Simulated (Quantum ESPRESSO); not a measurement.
# Band structure of BaO₂

BaO₂ in the orthorhombic space group Cmmm, a = 3.875 Å, b = 7.921 Å and c = 3.664 Å. The bands below were taken from an LDA calculation by Quantum ESPRESSO (a plane-wave cutoff of 980 eV). Dots are the computed points. Zero is the top of the valence band.

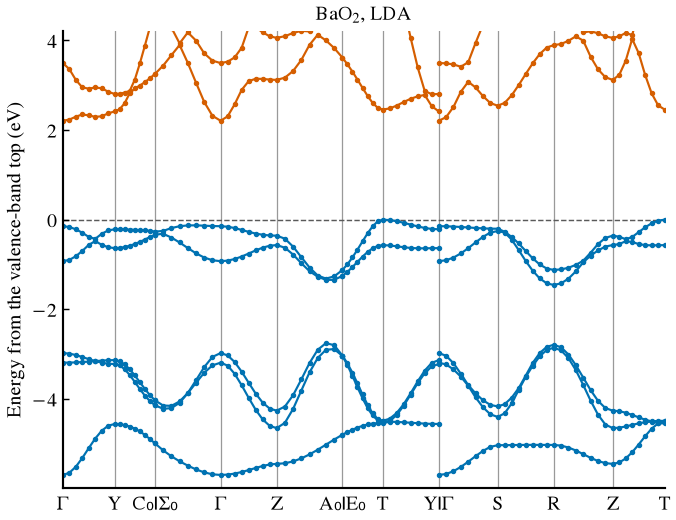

On the lines shown, the highest filled state is at T, the lowest empty one at Γ. That makes an indirect gap of 2.21 eV. Vertical transitions start at 2.35 eV, at Γ. The uppermost set of filled bands, two in number, spans 1.5 eV on these lines. A gap of 1.3 eV parts them from the next set. Gaps from LDA tend to fall short of measured ones, often by a third or more. Spin–orbit coupling isn't included. The structure is taken as given: this run doesn't tell whether it is the form that the compound takes at room conditions.

| point | highest filled (eV) | lowest empty (eV) | difference (eV) |
| --- | --- | --- | --- |
| Γ | −0.15 | 2.21 | 2.35 |
| Y | −0.21 | 2.42 | 2.63 |
| C₀ | −0.27 | 3.25 | 3.52 |
| Σ₀ | −0.27 | 3.25 | 3.52 |
| Z | −0.36 | 3.12 | 3.48 |
| A₀ | −1.12 | 3.62 | 4.74 |
| E₀ | −1.12 | 3.62 | 4.74 |
| T | 0.00 | 2.46 | 2.46 |
| S | −0.20 | 2.54 | 2.75 |

Measured cost of this study's runs, whether or not they are used above (Quantum ESPRESSO's pw.x, LDA, BaO2, 3 atoms, cutoff 72 Ry), all on 4 MPI ranks of Arm Neoverse V2, shared host:

| run | k-mesh | wall time |
| --- | --- | --- |
| SCF | 6×6×6 | 11 s |
| bands at fixed density | – | 7.4 s |

Each time is that of one step. Some steps read the files of earlier runs, which need not all be listed here.

[This study's Quantum ESPRESSO runs used version 7.5.]
